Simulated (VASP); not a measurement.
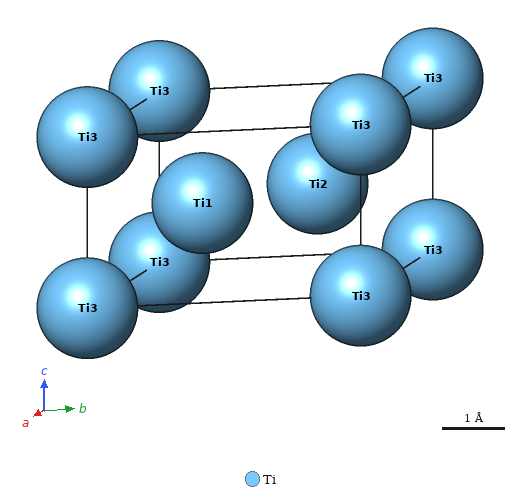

Figure 1. The input geometry (spheres-only view of the cell of the calculation, seen slightly off an axis; atoms are numbered from 1 in the order of the input).

**Geometry relaxation of Ti**

The run: geometry relaxation of Ti (P6/mmm, 3 atoms in the cell). Method and program: Kohn-Sham DFT of a periodic cell, PBE, VASP PAW PBE potentials, recommended, no spin polarisation (VASP 6.6.1).

The structure derives from a Materials Project entry. It belongs to a series of runs on one base structure; here: strain = 0.01.

## OSZICAR
```
N       E                     dE             d eps       ncg     rms          rms(c)
DAV:   1     0.422016167423E+03    0.42202E+03   -0.18972E+04  1760   0.203E+03
DAV:   2     0.237989305653E+02   -0.39822E+03   -0.39405E+03  1778   0.566E+02
DAV:   3    -0.225260096812E+02   -0.46325E+02   -0.45537E+02  3430   0.164E+02
DAV:   4    -0.265519664476E+02   -0.40260E+01   -0.40036E+01  2602   0.405E+01
DAV:   5    -0.267723945140E+02   -0.22043E+00   -0.22032E+00  2762   0.853E+00    0.147E+01
DAV:   6    -0.235090410849E+02    0.32634E+01   -0.12088E+01  2140   0.369E+01    0.362E+00
DAV:   7    -0.235091312531E+02   -0.90168E-04   -0.14486E+00  2726   0.960E+00    0.257E+00
DAV:   8    -0.235510704184E+02   -0.41939E-01   -0.66719E-01  2484   0.716E+00    0.256E+00
DAV:   9    -0.235435031261E+02    0.75673E-02   -0.31178E-01  2416   0.668E+00    0.928E-01
DAV:  10    -0.235289568484E+02    0.14546E-01   -0.10459E-01  2486   0.313E+00    0.882E-02
DAV:  11    -0.235297291402E+02   -0.77229E-03   -0.90030E-03  2512   0.823E-01    0.148E-01
DAV:  12    -0.235298279804E+02   -0.98840E-04   -0.44390E-04  2334   0.202E-01    0.767E-02
DAV:  13    -0.235297970176E+02    0.30963E-04   -0.43833E-04  2504   0.184E-01    0.132E-02
DAV:  14    -0.235297928320E+02    0.41857E-05   -0.47930E-05  2340   0.845E-02    0.311E-03
DAV:  15    -0.235297932527E+02   -0.42075E-06   -0.19455E-06  2528   0.160E-02    0.106E-03
DAV:  16    -0.235297933402E+02   -0.87458E-07   -0.26683E-07  1708   0.496E-03
   1 F= -.23529793E+02 E0= -.23518813E+02  d E =-.235298E+02
```

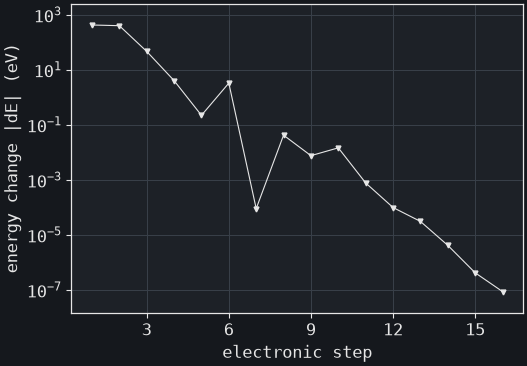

Figure 2. Convergence of the self-consistent field: energy change |dE| against the electronic step. It takes 16 electronic steps. The density is held fixed in the first few steps, and dE rises again when its update begins.

## Parts of OUTCAR
```
PREC = Accurate
   ENCUT = 520
   EDIFF = 1E-7
   ISMEAR = -1
   LREAL = False
   LASPH = True
   NELM = 80
   ISIF = 2
   GGA = PE
   IBRION = 2
   NSW = 60
   EDIFFG = -0.005

 ion  position               nearest neighbor table
   1  0.667  0.333  0.500-   2 2.66   2 2.66   2 2.66
   2  0.333  0.667  0.500-   1 2.66   1 2.66   1 2.66
   3  0.000  0.000  0.000-

  LATTYP: Found a hexagonal cell.
 ALAT       =     4.6130485789
 C/A-ratio  =     0.6126630192

  Lattice vectors:

 A1 = (   4.6130485789,   0.0000000000,   0.0000000000)
 A2 = (  -2.3065242895,   3.9950172582,   0.0000000000)
 A3 = (   0.0000000000,   0.0000000000,   2.8262442700)

Analysis of symmetry for initial positions (statically):
=====================================================================
 Subroutine PRICEL returns:
 Original cell was already a primitive cell.

 Routine SETGRP: Setting up the symmetry group for a
 hexagonal supercell.

 Subroutine GETGRP returns: Found 24 space group operations
 (whereof 24 operations were pure point group operations)
 out of a pool of 24 trial point group operations.

The static configuration has the point symmetry D_6h.

Analysis of symmetry for dynamics (positions and initial velocities):
=====================================================================
 Subroutine PRICEL returns:
 Original cell was already a primitive cell.

 Routine SETGRP: Setting up the symmetry group for a
 hexagonal supercell.

 Subroutine GETGRP returns: Found 24 space group operations
 (whereof 24 operations were pure point group operations)
 out of a pool of 24 trial point group operations.

The dynamic configuration has the point symmetry D_6h.

 Subroutine INISYM returns: Found 24 space group operations
 (whereof 24 operations are pure point group operations),
 and found     1 'primitive' translations

----------------------------------------------------------------------------------------

                                     Primitive cell

  volume of cell :      52.0854

  direct lattice vectors                    reciprocal lattice vectors
     4.613048579  0.000000000  0.000000000     0.216776386  0.125155905  0.000000000
    -2.306524289  3.995017258  0.000000000     0.000000000  0.250311810  0.000000000
     0.000000000  0.000000000  2.826244270     0.000000000  0.000000000  0.353826458

  length of vectors
     4.613048579  4.613048579  2.826244270     0.250311810  0.250311810  0.353826458

  position of ions in fractional coordinates (direct lattice)
     0.666666667  0.333333333  0.500000000
     0.333333333  0.666666667  0.500000000
     0.000000000  0.000000000  0.000000000

  ion indices of the primitive-cell ions
   primitive index   ion index
                 1           1
                 2           2
                 3           3

----------------------------------------------------------------------------------------

 KPOINTS: Automatic mesh

Automatic generation of k-mesh.
 Grid dimensions read from file:
 generate k-points for:    7    7    9

 Generating k-lattice:

  Cartesian coordinates                     Fractional coordinates (reciprocal lattice)
     0.030968055  0.017879415  0.000000000     0.142857143  0.000000000  0.000000000
     0.000000000  0.035758830  0.000000000     0.000000000  0.142857143  0.000000000
     0.000000000  0.000000000  0.039314051     0.000000000  0.000000000  0.111111111

  Length of vectors
     0.035758830  0.035758830  0.039314051

  Shift w.r.t. Gamma in fractional coordinates (k-lattice)
     0.000000000  0.000000000  0.000000000

 Subroutine IBZKPT returns following result:
 ===========================================

 Found     40 irreducible k-points:

 Following reciprocal coordinates:
            Coordinates               Weight
  0.000000  0.000000  0.000000      1.000000
  0.142857 -0.000000  0.000000      6.000000
  0.285714 -0.000000  0.000000      6.000000
  0.428571 -0.000000  0.000000      6.000000
  0.142857  0.142857  0.000000      6.000000
  0.285714  0.142857  0.000000     12.000000
  0.428571  0.142857  0.000000      6.000000
  0.285714  0.285714  0.000000      6.000000
  0.000000  0.000000  0.111111      2.000000
  0.142857 -0.000000  0.111111     12.000000
  0.285714 -0.000000  0.111111     12.000000
  0.428571 -0.000000  0.111111     12.000000
  0.142857  0.142857  0.111111     12.000000
  0.285714  0.142857  0.111111     24.000000
  0.428571  0.142857  0.111111     12.000000
  0.285714  0.285714  0.111111     12.000000
  0.000000  0.000000  0.222222      2.000000
  0.142857 -0.000000  0.222222     12.000000
  0.285714 -0.000000  0.222222     12.000000
  0.428571 -0.000000  0.222222     12.000000
  0.142857  0.142857  0.222222     12.000000
  0.285714  0.142857  0.222222     24.000000
  0.428571  0.142857  0.222222     12.000000
  0.285714  0.285714  0.222222     12.000000
 [... further k-points ...]
   k-points           NKPTS =     40   k-points in BZ     NKDIM =     40   number of bands    NBANDS=     22
   number of dos      NEDOS =    301   number of ions     NIONS =      3
   total plane-waves  NPLWV =  31104
   dimension x,y,z NGX =    36 NGY =   36 NGZ =   24
   dimension x,y,z NGXF=    72 NGYF=   72 NGZF=   48
   ions per type =               3
   NGX,Y,Z   is equivalent  to a cutoff of  12.97, 12.97, 14.12 a.u.
   NGXF,Y,Z  is equivalent  to a cutoff of  25.95, 25.95, 28.23 a.u.
 SYSTEM =  unknown system
   PREC   = accura    normal or accurate (medium, high low for compatibility)
   ISTART =      0    job   : 0-new  1-cont  2-samecut
   ICHARG =      2    charge: 1-file 2-atom 10-const
   ISPIN  =      1    spin polarized calculation?
   LNONCOLLINEAR =      F non collinear calculations
   LSORBIT =      F    spin-orbit coupling
   LASPH  =      T    aspherical Exc in radial PAW
   ENCUT  =  520.0 eV  38.22 Ry    6.18 a.u.   8.58  8.58  5.25*2*pi/ulx,y,z
   NELM   =     80;   NELMIN=  2; NELMDL= -5     # of ELM steps
   EDIFF  = 0.1E-06   stopping-criterion for ELM
   LREAL  =      F    real-space projection
   EDIFFG = -.5E-02   stopping-criterion for IOM
   NSW    =     60    number of steps for IOM
   IBRION =      2    ionic relax: 0-MD 1-quasi-New 2-CG
   NFREE  =      1    steps in history (QN), initial steepest desc. (CG)
   ISIF   =      2    stress and relaxation
   ISYM   =      2    0-nonsym 1-usesym 2-fastsym
   POTIM  = 0.5000    time-step for ionic-motion
   TEBEG  =    0.0;   TEEND  =   0.0 temperature during run
   PSTRESS=    0.0 pullay stress
   NELECT =      36.0000    total number of electrons
   NUPDOWN=      -1.0000    fix difference up-down
   EMIN   =  10.00;   EMAX   =-10.00  energy-range for DOS
   EFERMI =   0.00;   METHOD = LEGACY
   ISMEAR =    -1;   SIGMA  =   0.05  broadening in eV -4-tet -1-fermi 0-gaus
   EFERMI_NEDOS =   21; number of points for ismear=-14 and -15
   IALGO  =     38    algorithm
   IMIX   =      4    mixing-type and parameters
     AMIX     =   0.40;   BMIX     =  1.00
     AMIX_MAG =   1.60;   BMIX_MAG =  1.00
  volume/ion in A,a.u.               =      17.36       117.16
  Fermi-wavevector in a.u.,A,eV,Ry     =   1.447450  2.735284 28.505718  2.095111
  Thomas-Fermi vector in A             =   2.565403
   LORBIT       =      0    0 simple, 1 ext, 2 COOP (PROOUT), +10 PAW based schemes
   GGA     = PE    functional components
   LHFCALC =     F    Hartree Fock is set to
   AEXX    =    0.0000 exact exchange contribution
   IVDW    =     0    specifies the selected vdW correction
   LEPSILON=     F    determine dielectric tensor
   LRPA    =     F    only Hartree local field effects (RPA)
 conjugate gradient relaxation of ions
 non-spin polarized calculation
  energy-cutoff  :      520.00
  volume of cell :       52.09
 maximum number of plane-waves:      1426
 NGX is ok and might be reduce to    36
   NGX = 17   NGY = 17   NGZ = 11

 number of electron      35.9999980 magnetization

 Free energy of the ion-electron system (eV)
  ---------------------------------------------------
  ext. energy  EPLUGINS =         0.00000000
  ---------------------------------------------------
  free energy    TOTEN  =       -23.52979334 eV

  energy without entropy =      -23.50783229  energy(sigma->0) =      -23.51881282

 E-fermi :   8.2114     XC(G=0): -11.4994     alpha+bet :-16.1799

 val. band max:        8.1910251054   @ k =   0.4286  -0.0000   0.1111
 cond. band min:       8.2205068468   @ k =   0.2857   0.1429   0.0000
 fundamental gap:      0.0294817414
 Fermi energy:         8.2114227432

 k-point     1 :       0.0000    0.0000    0.0000
  band No.  band energies     occupation
      1     -48.6828      2.00000
      2     -48.4269      2.00000
      3     -48.2763      2.00000
      4     -24.9913      2.00000
      5     -24.9913      2.00000
      6     -24.8725      2.00000
      7     -24.8725      2.00000
      8     -24.6022      2.00000
      9     -24.4162      2.00000
     10     -24.3404      2.00000
     11     -24.3200      2.00000
     12     -24.3200      2.00000
     13       2.1509      2.00000
     14       6.3322      2.00000
     15       7.5086      2.00000
     16       7.5086      2.00000
     17       7.6011      1.99999
     18       7.6011      1.99999
     19       8.1422      1.59966
     20       8.8455      0.00001
     21       9.4887      0.00000
     22       9.4887      0.00000

 k-point     2 :       0.1429   -0.0000    0.0000
  band No.  band energies     occupation
      1     -48.6806      2.00000
      2     -48.4221      2.00000
      3     -48.2835      2.00000
      4     -25.0358      2.00000
      5     -25.0204      2.00000
      6     -24.8271      2.00000
      7     -24.8085      2.00000
      8     -24.5966      2.00000
      9     -24.4171      2.00000
     10     -24.3564      2.00000
     11     -24.3453      2.00000
     12     -24.3202      2.00000
     13       2.3831      2.00000
     14       6.3107      2.00000
     15       6.9739      2.00000
     16       7.3842      2.00000
     17       7.4288      2.00000
     18       7.9647      1.98573
     19       8.3641      0.09007
     20       8.8722      0.00000
     21       9.3298      0.00000
     22       9.6570      0.00000

 k-point     3 :       0.2857   -0.0000    0.0000
  band No.  band energies     occupation
      1     -48.6757      2.00000
      2     -48.4081      2.00000
      3     -48.3029      2.00000
      4     -25.0961      2.00000
      5     -25.0208      2.00000
      6     -24.7646      2.00000
      7     -24.7343      2.00000
      8     -24.5834      2.00000
      9     -24.4334      2.00000
     10     -24.4177      2.00000
     11     -24.3582      2.00000
     12     -24.3207      2.00000
     13       3.0439      2.00000
     14       5.9625      2.00000
     15       6.2755      2.00000
     16       7.2778      2.00000
     17       7.4680      2.00000
     18       8.3747      0.07348
     19       8.5176      0.00438
     20       8.8269      0.00001
     21       8.9478      0.00000
     22       9.4860      0.00000

 k-point     4 :       0.4286   -0.0000    0.0000
  band No.  band energies     occupation
      1     -48.6719      2.00000
      2     -48.3897      2.00000
      3     -48.3255      2.00000
      4     -25.1315      2.00000
      5     -24.9773      2.00000
      6     -24.7437      2.00000
      7     -24.7275      2.00000
      8     -24.5722      2.00000
      9     -24.4700      2.00000
     10     -24.4155      2.00000
     11     -24.3720      2.00000
     12     -24.3212      2.00000
     13       4.0268      2.00000
     14       5.1529      2.00000
     15       5.6989      2.00000
     16       7.6204      1.99999
     17       7.7414      1.99983
     18       8.0660      1.89655
     19       8.3881      0.05678
     20       8.7262      0.00007
     21       9.1488      0.00000
     22       9.3445      0.00000

 k-point     5 :       0.1429    0.1429    0.0000
  band No.  band energies     occupation
      1     -48.6770      2.00000
      2     -48.4126      2.00000
      3     -48.2970      2.00000
      4     -25.0548      2.00000
      5     -25.0537      2.00000
      6     -24.7952      2.00000
      7     -24.7311      2.00000
      8     -24.5872      2.00000
      9     -24.4177      2.00000
     10     -24.4170      2.00000
     11     -24.3544      2.00000
     12     -24.3179      2.00000
     13       2.8285      2.00000
     14       6.1004      2.00000
     15       6.4635      2.00000
     16       7.1761      2.00000
     17       7.7914      1.99955
     18       7.9468      1.98999
     19       8.6003      0.00084
     20       8.8121      0.00001
     21       9.0405      0.00000
     22       9.6535      0.00000

 [... the levels of 18 k-points are left out ...]

 k-point    24 :       0.2857    0.2857    0.2222
  band No.  band energies     occupation
      1     -48.6482      2.00000
      2     -48.3502      2.00000
      3     -48.3206      2.00000
      4     -25.0058      2.00000
      5     -24.9899      2.00000
      6     -24.9287      2.00000
      7     -24.7034      2.00000
      8     -24.6048      2.00000
      9     -24.5751      2.00000
     10     -24.5558      2.00000
     11     -24.5159      2.00000
     12     -24.2843      2.00000
     13       5.2105      2.00000
     14       5.8594      2.00000
     15       6.0585      2.00000
     16       7.2763      2.00000
     17       7.9846      1.97879
     18       8.0132      1.96274
     19       8.3174      0.21457
     20       8.3724      0.07690
     21       8.9588      0.00000
     22       9.2365      0.00000

 [... further k-points ...]

------------------------ aborting loop because EDIFF is reached ----------------------------------------

  FORCE on cell =-STRESS in cart. coord.  units (eV):
  Direction    XX          YY          ZZ          XY          YZ          ZX
  --------------------------------------------------------------------------------------
  -------------------------------------------------------------------------------------
  Total       -0.6884706     -0.6884706     -0.1622157      0.0000000      0.0000000     -0.0000000
  in kB      -21.1777379    -21.1777379     -4.9898441      0.0000000      0.0000000     -0.0000000
  external PRESSURE =     -15.7817733 kB  Pullay stress =       0.0000000 kB

 VOLUME and BASIS-vectors are now :
 -----------------------------------------------------------------------------
  energy-cutoff  :      520.00
  volume of cell :       52.09
      direct lattice vectors                 reciprocal lattice vectors
     4.613048579  0.000000000  0.000000000     0.216776386  0.125155905  0.000000000
    -2.306524289  3.995017258  0.000000000     0.000000000  0.250311810  0.000000000
     0.000000000  0.000000000  2.826244270     0.000000000  0.000000000  0.353826458

 POSITION                                       TOTAL-FORCE (eV/Angst)
 -----------------------------------------------------------------------------------
      2.30652      1.33167      1.41312        -0.000000     -0.000000     -0.000000
     -0.00000      2.66334      1.41312         0.000000      0.000000      0.000000
      0.00000      0.00000      0.00000        -0.000000      0.000000     -0.000000
 -----------------------------------------------------------------------------------
    total drift:                                0.000000      0.000000     -0.000000

  FREE ENERGIE OF THE ION-ELECTRON SYSTEM (eV)
  ---------------------------------------------------
  free  energy   TOTEN  =       -23.5297933402 eV

  energy  without entropy=      -23.5078322948  energy(sigma->0) =      -23.51881282

 reached required accuracy - stopping structural energy minimisation
```

## CONTCAR
```
Ti
   1.00000000000000
     4.6130485789000000    0.0000000000000000    0.0000000000000000
    -2.3065242895000000    3.9950172581999999    0.0000000000000000
     0.0000000000000000    0.0000000000000000    2.8262442700000001
  Ti
     3
Direct
     0.6666666667000030    0.3333333332999970    0.5000000000000000
     0.3333333332999970    0.6666666667000030    0.5000000000000000
     0.0000000000000000    0.0000000000000000    0.0000000000000000

  0.00000000E+00  0.00000000E+00  0.00000000E+00
  0.00000000E+00  0.00000000E+00  0.00000000E+00
  0.00000000E+00  0.00000000E+00  0.00000000E+00
```

This output came from the following input.

## INCAR
```
  PREC = Accurate
  ENCUT = 520
  EDIFF = 1E-7
  ISMEAR = -1
  SIGMA = 0.05
  LREAL = False
  LASPH = True
  NELM = 80
  ALGO = Normal
  ISIF = 2
  LWAVE = False
  LCHARG = False
  GGA = PE
  IBRION = 2
  NSW = 60
  EDIFFG = -0.005
```

## KPOINTS
```
Automatic mesh
0
Gamma
  7 7 9
```

## POSCAR
```
Ti
1.0
    4.6130485789      0.0000000000      0.0000000000
   -2.3065242895      3.9950172582      0.0000000000
    0.0000000000      0.0000000000      2.8262442700
Ti
3
Direct
    0.6666666667      0.3333333333      0.5000000000
    0.3333333333      0.6666666667      0.5000000000
    0.0000000000      0.0000000000      0.0000000000
```

Run as:
```bash
cat potpaw_PBE.64/Ti_sv/POTCAR > POTCAR
mpirun -np 1 vasp_std > vasp.out
```

## Summary

| quantity | value |
| --- | --- |
| outcome | converged |
| space group (tolerance 0.01 Å) | P6/mmm (191) |
| electrons treated | 36 |
| free energy | −23.5298 eV |
| Fermi energy | 8.211 eV |
| gap on the k-point mesh | none (metallic) |
| pressure | −1.58 GPa |
| final volume | 52.09 Å³ |
| largest force (length of the vector) | under 0.001 eV/Å |
| hardware | 1 thread of Intel Xeon (Granite Rapids), 96 GiB of memory available, shared host |
| wall time | 28 s |
| peak memory | 0.19 GiB |
